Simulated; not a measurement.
# Absorption coefficient of MoTe₂

MoTe₂ in the hexagonal space group P6₃/mmc, a = 3.518 Å and c = 13.974 Å. The run used PBE, for independent particles, on a mesh of 9 × 9 × 2 k-points, with Gaussian lines of 0.17 eV full width. The curve follows from the dielectric function for the field along the optic axis.

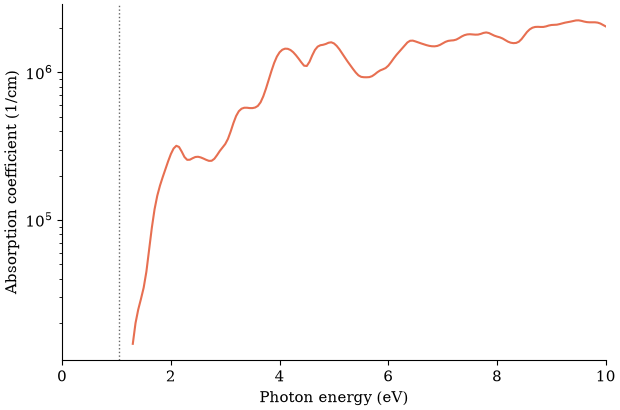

The dotted line marks the smallest vertical gap on the mesh, 1.04 eV. The absorption curve is drawn from 1.3 eV on, since nearer the gap the width of the lines shapes it. At 2.5 eV the coefficient is 270000 per cm, so the intensity falls to 1/e within 37.3 nm.

Small bumps, above all near the onset, can be left over from the k-mesh. Local fields are left out. The smallest gap of all, 0.84 eV on the mesh, is indirect; the weak absorption that sets in there needs phonons and is missing here. Two errors of the gap work against each other: PBE as a rule makes it too small, and leaving out spin–orbit coupling, which is sizeable for Te, as a rule makes it too large.

Unless a measurement is named, the values are calculated.

Cost of the run (SCF and optical response, PBE, Te2Mo, 6 atoms, k-mesh 7×7×2, cutoff 420 eV, dense mesh 9×9×2): 3.3 min of wall time on 4 threads of Arm Neoverse V1, shared host.
